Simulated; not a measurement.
**Single-point calculation of EuSi$_{31}$ (part 1 of 2)**

EuSi$_{31}$ (defect cell, 32 atoms in the cell), computed with DFT PBE+U, scalar-relativistic, plane waves, PAW, Ueff = 6 eV on Eu f, spin-polarised.

The structure derives from a Materials Project entry. It belongs to a series of runs on one base structure; here: search for the state of the open shells. Figures and captions count atoms from 1; the log counts them from 0 in places.

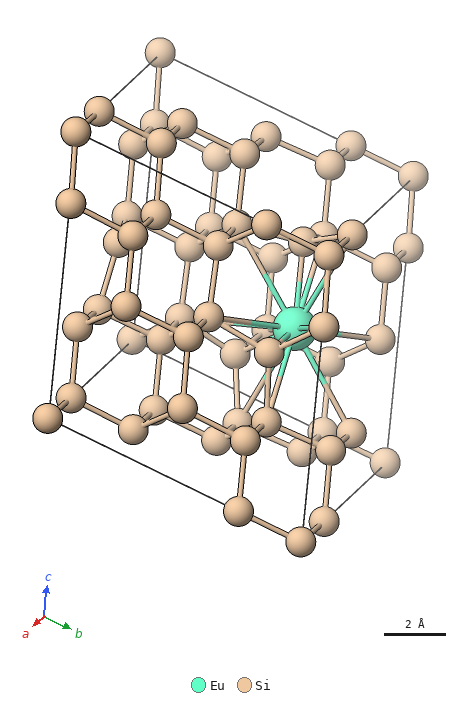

Fig. 1: The input geometry (ball-and-stick view of the cell of the calculation, seen slightly off an axis).

### Input
```yaml
crystal:
  lattice:
    - [-5.4700936474, -5.4700936474, -5.4700936474]
    - [5.4700936474, 5.4700936474, -5.4700936474]
    - [5.4700936474, -5.4700936474, 5.4700936474]
  atoms:
    - { symbol: Eu, position: [0.5, 0.75, 0.5], spin: 6.0 }
    - { symbol: Si, position: [0.5, 0.4937583171, 0.7519552323] }
    - { symbol: Si, position: [0.2437583171, 0.75, 0.7519552323] }
    - { symbol: Si, position: [0.5, 0.25, 0.0] }
    - { symbol: Si, position: [0.2480447677, 0.4980447677, -0.0081969153] }
    - { symbol: Si, position: [0.0, 0.75, 0.0] }
    - { symbol: Si, position: [0.5, 0.0019552323, 0.2437583171] }
    - { symbol: Si, position: [0.2480447677, 0.2418030847, 0.2480447677] }
    - { symbol: Si, position: [-0.0081969153, 0.4980447677, 0.2480447677] }
    - { symbol: Si, position: [0.7519552323, 0.75, 0.2437583171] }
    - { symbol: Si, position: [0.2437583171, 0.0019552323, 0.5] }
    - { symbol: Si, position: [0.0, 0.25, 0.5] }
    - { symbol: Si, position: [0.7519552323, 0.4937583171, 0.5] }
    - { symbol: Si, position: [0.0081969153, 0.0062416829, 0.7562416829] }
    - { symbol: Si, position: [0.7562416829, 0.2581969153, 0.7562416829] }
    - { symbol: Si, position: [0.7562416829, 0.0062416829, 0.0081969153] }
    - { symbol: Si, position: [0.5, 0.75, 0.8025286323] }
    - { symbol: Si, position: [0.5, 0.4966485298, 0.0006860388] }
    - { symbol: Si, position: [0.2466485298, 0.75, 0.0006860388] }
    - { symbol: Si, position: [0.5, 0.2506860388, 0.2466485298] }
    - { symbol: Si, position: [0.1974713677, 0.4474713677, 0.1974713677] }
    - { symbol: Si, position: [0.0006860388, 0.75, 0.2466485298] }
    - { symbol: Si, position: [0.5, 0.0525286323, 0.5] }
    - { symbol: Si, position: [0.2466485298, 0.2506860388, 0.5] }
    - { symbol: Si, position: [0.0006860388, 0.4966485298, 0.5] }
    - { symbol: Si, position: [0.8025286323, 0.75, 0.5] }
    - { symbol: Si, position: [0.2540375091, 0.0033514702, 0.7533514702] }
    - { symbol: Si, position: [0.9993139612, 0.2493139612, 0.7459624909] }
    - { symbol: Si, position: [0.7533514702, 0.5040375091, 0.7533514702] }
    - { symbol: Si, position: [-0.0006860388, -0.0040375091, -0.0006860388] }
    - { symbol: Si, position: [0.7459624909, 0.2493139612, -0.0006860388] }
    - { symbol: Si, position: [0.7533514702, 1.0033514702, 0.2540375091] }
  host:
    lattice:
      - [0.0, 2.7350468237, 2.7350468237]
      - [2.7350468237, 0.0, 2.7350468237]
      - [2.7350468237, 2.7350468237, 0.0]
    atoms:
      - { symbol: Si, position: [0.25, 0.25, 0.25] }
      - { symbol: Si, position: [0.0, 0.0, 0.0] }
basis:
  ecutwfc: 420
  xc_grid: 2
kpoints:
  mp_grid: { grid: [1, 1, 1], shift: [0.0, 0.0, 0.0] }
hamiltonian:
  xc: pbe
  hubbard: { sites: [{ species: Eu, l: f, u_eff: 6.0 }] }
scf:
  occupations: { method: gaussian, width: 0.02 }
output:
  forces: true
  stress: false
  eigenvalues: true
  populations: true
  hubbard: { sites: [{ species: Eu, l: f }] }
magnetization:
  spin_polarized: true
```

Command:
```bash
dft run input.yaml --threads 8 --pin off --max-ram 16384MiB --backend cpu --events-out ev --progress --plain --runs-dir out
```

### The program's output
```
Eu: projections on atomic orbitals take those of the free atom [Kr 4d10] 4f7 5s2 5p6 5d0 6s2, of charge +0.00 (hamiltonian.pseudopotentials.projection_atoms); the dataset's partial waves leave at most 1.0e-3 of an orbital's norm unspanned inside its sphere
Si: projections on atomic orbitals take those of the free atom [Ne] 3s2 3p2, of charge +0.00 (hamiltonian.pseudopotentials.projection_atoms); the dataset's partial waves leave at most 6.1e-8 of an orbital's norm unspanned inside its sphere
Engine: dft, aarch64-unknown-linux-gnu
Pseudopotentials: kind: paw
Pseudopotential: Eu, paw, valence charge 17, recommended cutoff 420 eV (normal), Eu.paw
Pseudopotential: Si, paw, valence charge 4, recommended cutoff 420 eV (normal), Si.paw
Functional definition: PBE
  parameter kappa = 0.804
  parameter beta = 0.06672455060314922
  exchange = pbe_x(kappa = kappa, mu = beta*pi^2/3)
  correlation = pbe_c(beta = beta)
Crystal: 32 atoms, lattice volume = 654.703 Å³
Basis set: ecut = 420 eV, 12839 PW (Γ), exchange–correlation on 128×128×128 points (8 copies of the dense FFT grid, shifted against one another)
Bands: 106, of which v1, the nominal top of the filled ones, is band 71 counted from 1 (70 counted from 0)
Symmetry: 24 space group operations
Space group: I-43m (ITA 217), of the structure as read, at distance tolerance 8.7e-5 Å
Magnetic group: BNS 217.78 (UNI 1580), of the structure as read, at distance tolerance 8.7e-5 Å
k-points: 1
Non-local potential: Eu, projectors of the file, l = 0: 3, l = 1: 2, l = 2: 2, l = 3: 3
Non-local potential: Si, projectors of the file, l = 0: 2, l = 1: 2, l = 2: 2
PAW form: soft (Blöchl's): semilocal exchange-correlation on the pseudo side does not see the compensation charge
PAW one-centre angular grid: Eu, 590 points (default); XC on 64 Gauss nodes
PAW one-centre angular grid: Si, 110 points (default); XC on 64 Gauss nodes
Initial density: superposition of atomic densities (chi_scale 0.1, normalization cell)
Starting moments: Σ|m| = 6 μB on 1 of 32 sites
Initial wavefunctions: pseudopotential atomic-orbital guess
Functional: x = pbe(κ = 0.804, μ = 0.2195149727645171), c = pbe(β = 0.06672455060314922)
SCF iter   1: F=—  HF=-28470.906928 eV  |F-HF|=—  |Δ(HF+E_count)|=         —  Δρ=9.00e-2 (↑9.00e-2 ↓7.07e-2)  dr2=1.70e1  dr2_m=3.55e1  M=9.000 μB ∫|m|=9.026 μB  β_m=1.00  ethr=3.10e-3  ⟨swp⟩=7.5  Hψ=1093  notcnv=0  defer=12
preconditioner: auto → Resta (q_TF=auto, 2.112 Å⁻¹)  ε∞=5.5  [insulator: Δε(μ)=0.287 eV  Ē_g=7.878 eV  σ=0.020 eV  W_gap=0.67  n_scr=86 (ndim 8)  ℏωp=16.7 eV  f_vac=0.000  D(μ)=77.13/eV (n_scr^D=1060)  ε∞_Penn≈5.5]
spin=Collinear: Resta preconditioning applied to the charge; magnetization (m = ρ↑ − ρ↓) channel mixes plain (no charge-response kernel on spin).
SCF iter   2: F=—  HF=-28461.405738 eV  |F-HF|=—  |Δ(HF+E_count)|=    9.50e0  Δρ=2.12e-2 (↑2.12e-2 ↓1.82e-2)  dr2=7.85e0  dr2_m=4.82e-1  M=9.000 μB ∫|m|=9.120 μB  β_m=1.00  ethr=3.10e-3  ⟨swp⟩=2.5  Hψ=472  notcnv=0  defer=40
SCF iter   3: F=—  HF=-28462.818774 eV  |F-HF|=—  |Δ(HF+E_count)|=    1.41e0  Δρ=6.47e-3 (↑6.47e-3 ↓5.97e-3)  dr2=1.11e0  dr2_m=1.02e-2  M=9.000 μB ∫|m|=9.194 μB  β_m=0.30  ethr=3.10e-3  ⟨swp⟩=3.0  Hψ=352  notcnv=0  defer=47
SCF iter   4: F=—  HF=-28466.044812 eV  |F-HF|=—  |Δ(HF+E_count)|=    3.23e0  Δρ=2.17e-3 (↑1.54e-3 ↓2.17e-3)  dr2=7.05e-2  dr2_m=5.96e-3  M=9.000 μB ∫|m|=9.217 μB  β_m=1.00  ethr=7.87e-4  ⟨swp⟩=2.0  Hψ=309  notcnv=0  defer=56
SCF iter   5: F=—  HF=-28468.339172 eV  |F-HF|=—  |Δ(HF+E_count)|=    2.29e0  Δρ=1.61e-3 (↑1.38e-3 ↓1.61e-3)  dr2=2.41e-2  dr2_m=6.66e-3  M=9.000 μB ∫|m|=9.240 μB  β_m=0.30  ethr=5.00e-5  ⟨swp⟩=2.5  Hψ=471  notcnv=0  defer=57
SCF iter   6: F=—  HF=-28469.138639 eV  |F-HF|=—  |Δ(HF+E_count)|=   7.99e-1  Δρ=1.61e-3 (↑1.61e-3 ↓1.13e-3)  dr2=5.68e-3  dr2_m=1.05e-2  M=9.000 μB ∫|m|=9.230 μB  β_m=0.30  ethr=1.71e-5  ⟨swp⟩=2.5  Hψ=314  notcnv=0  defer=57
SCF iter   7: F=—  HF=-28469.604649 eV  |F-HF|=—  |Δ(HF+E_count)|=   4.66e-1  Δρ=1.31e-3 (↑8.87e-4 ↓1.31e-3)  dr2=1.95e-2  dr2_m=2.50e-3  M=9.000 μB ∫|m|=9.238 μB  β_m=1.00  ethr=4.03e-6  ⟨swp⟩=3.0  Hψ=321  notcnv=0  defer=57
SCF iter   8: F=—  HF=-28469.815563 eV  |F-HF|=—  |Δ(HF+E_count)|=   2.11e-1  Δρ=3.52e-4 (↑2.47e-4 ↓3.52e-4)  dr2=1.02e-3  dr2_m=2.61e-4  M=9.000 μB ∫|m|=9.236 μB  β_m=1.00  ethr=4.03e-6  ⟨swp⟩=2.0  Hψ=351  notcnv=0  defer=57
SCF iter   9: F=—  HF=-28469.897697 eV  |F-HF|=—  |Δ(HF+E_count)|=   8.21e-2  Δρ=2.80e-4 (↑2.80e-4 ↓1.28e-4)  dr2=1.99e-4  dr2_m=2.41e-4  M=9.000 μB ∫|m|=9.235 μB  β_m=0.30  ethr=7.27e-7  ⟨swp⟩=2.5  Hψ=313  notcnv=0  defer=57
Mixer restart at iter 9: flushing history
spin-set hold released at iteration 9 (site moments contracting): the magnetisation degrees of freedom join the quasi-Newton model from the next iteration; the mixer history was flushed
SCF iter  10: F=—  HF=-28469.934715 eV  |F-HF|=—  |Δ(HF+E_count)|=   3.70e-2  Δρ=1.79e-4 (↑1.28e-4 ↓1.79e-4)  dr2=3.88e-5  dr2_m=1.33e-4  M=9.000 μB ∫|m|=9.235 μB  β_m=0.65  ethr=1.41e-7  ⟨swp⟩=3.0  Hψ=306  notcnv=0  defer=57
SCF iter  11: F=—  HF=-28469.973427 eV  |F-HF|=—  |Δ(HF+E_count)|=   3.87e-2  Δρ=6.60e-4 (↑6.60e-4 ↓7.14e-5)  dr2=2.61e-3  dr2_m=7.68e-4  M=9.000 μB ∫|m|=9.231 μB  β_m=0.49  ethr=2.75e-8  ⟨swp⟩=4.0  Hψ=531  notcnv=0  defer=57
SCF iter  12: F=—  HF=-28469.972405 eV  |F-HF|=—  |Δ(HF+E_count)|=   1.02e-3  Δρ=1.24e-4 (↑1.24e-4 ↓8.98e-5)  dr2=8.23e-6  dr2_m=6.83e-5  M=9.000 μB ∫|m|=9.233 μB  β_m=0.75  ethr=2.75e-8  ⟨swp⟩=3.5  Hψ=548  notcnv=0  defer=57
SCF iter  13: F=—  HF=-28469.972449 eV  |F-HF|=—  |Δ(HF+E_count)|=   4.33e-5  Δρ=4.26e-5 (↑4.26e-5 ↓2.38e-5)  dr2=2.45e-6  dr2_m=6.54e-6  M=9.000 μB ∫|m|=9.233 μB  β_m=0.87  ethr=5.84e-9  ⟨swp⟩=2.0  Hψ=298  notcnv=0  defer=57
SCF iter  14: F=-28469.972452 eV  HF=-28469.972452 eV  |F-HF|=7.95e-8  |Δ(HF+E_count)|=   2.82e-6  Δρ=2.00e-6 (↑2.00e-6 ↓1.58e-6)  dr2=3.80e-8  dr2_m=1.42e-8  M=9.000 μB ∫|m|=9.232 μB  ethr=7.09e-11  ⟨swp⟩=20.5  Hψ=1897  notcnv=0
SCF 1 converged in 14 iterations: F = -28469.972452 eV  dr2 = 3.80e-8
  greatest PAW one-centre occupation: 1.000 electrons in one spin orbital (limit 2), on the Eu atom at site 0 (counted from 0), in its partial waves of l = 0
```

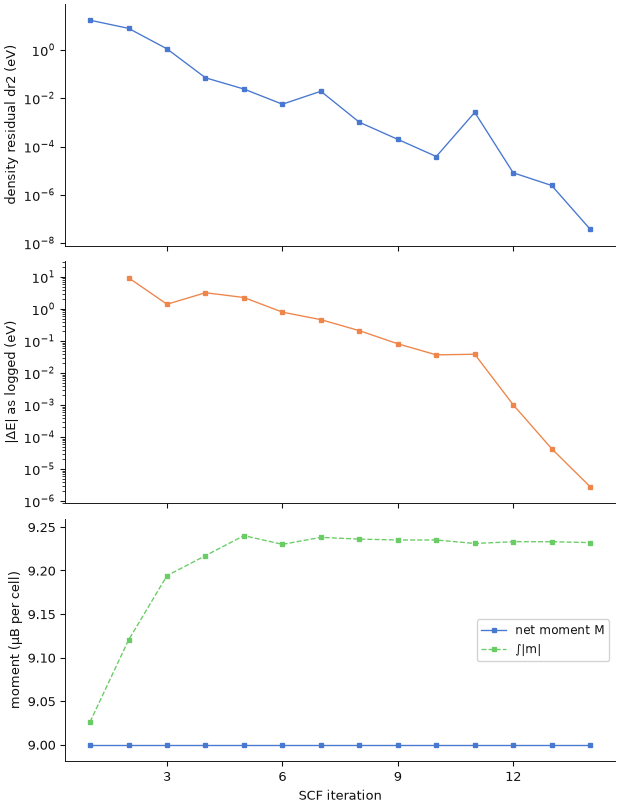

Fig. 2: Convergence of the self-consistent field: density residual dr2, size of the energy change and magnetic moment against the SCF iteration. The residual falls unevenly and jumps up by a factor of two or more 2 times on the way down. The net moment stays at 9.0 μB per cell.

```
SCF converged after 14 iterations
Magnetization: 9.0000 μB (75.0000 up, 66.0000 down)
Absolute magnetization: 9.2393 μB (∫|ρ↑−ρ↓|, with the PAW one-centre terms)
Spin contamination: 0.1127 ħ² per cell (⟨S²⟩ above its minimum at these occupations)
Per-site moments (μB) at R_I (Å): [(7.002748808038735, 1.1823493738207518), (0.013494073580388788, 0.9539437431013058), (0.01349407358038853, 0.9539437431013061), (0.007289622744685312, 0.9630670557727413), (0.013494073580388875, 0.9539437431013058), (0.007289622744685646, 0.9630670557727417), (0.013494073580388895, 0.9539437431013058), (0.01349407358038871, 0.9539437431013058), (0.013494073580388894, 0.9539437431013056), (0.013494073580388873, 0.9539437431013059), (0.01349407358038864, 0.9539437431013058), (0.007289622744684916, 0.9630670557727413), (0.013494073580389315, 0.9539437431013058), (0.013494073580388788, 0.9539437431013058), (0.013494073580388408, 0.9539437431013056), (0.013494073580388965, 0.9539437431013056), (0.06781991330874339, 0.9539437431013056), (0.015360053528597258, 0.9630670557727415), (0.015360053528597208, 0.9630670557727417), (0.01536005352859779, 0.9630670557727417), (0.06781991330874386, 0.9539437431013056), (0.01536005352859749, 0.9630670557727417), (0.06781991330874373, 0.9539437431013056), (0.01536005352859785, 0.9630670557727417), (0.015360053528597062, 0.9630670557727413), (0.0678199133087463, 0.9539437431013058), (0.015360053528597425, 0.9630670557727413), (0.01536005352859728, 0.9630670557727413), (0.015360053528597128, 0.9630670557727419), (0.01536005352859731, 0.9630670557727417), (0.015360053528597439, 0.9630670557727419), (0.015360053528597458, 0.9630670557727413)]
Free energy (F): -28469.972452 eV
Harris-Foulkes:  -28469.972452 eV  (|F-HF|=7.95e-8)
Internal energy: -28469.957025 eV  (E = F + TS)
E sigma→0 (E₀):  -28469.964739 eV
Entropy (-TS):   -0.015426 eV (-0.482 meV/atom)
Fermi energy:    6.963392 eV
--- Per-component energies (eV) ---
  E_band       = 93.535991
  E_kinetic    = 1614.977597
  E_local      = -3626.093185  (includes V_loc(G=0)·N_el)
  E_nonlocal   = 1280.819272
  E_hartree    = 1400.681454
  E_xc         = -1889.008705
  E_vxc        = -1653.592119  (∫ρ·V_xc dr)
  E_hubbard    = 0.140427  (on-site DFT+U / exact-exchange correction)
  E_vhub       = -20.628492  (the Hubbard potential's part of the band-sum identity)
  E_paw        = -22287.836590  (= ΣΔE_a)
  E_vpaw       = -303.309272  (= ΣTr[D̂ρ^β])
  E_aug_tail   = 0.000186  (compensation charges beyond the density's cutoff)
  E_ewald      = -4963.637480
  E_smearing   = -0.015426  (= −TS)
  E_closure    = -0.000000  (closes the sum)
  Σ components = -28469.972452   (vs F -28469.972452, Δ=0.00e0)
```

The PBE+U single point behind this (32 atoms in its input) took 6.3 s of wall time on 8 threads of Arm Neoverse V1, with a peak memory of 0.88 GiB. The machine was shared, and the program was a development build.
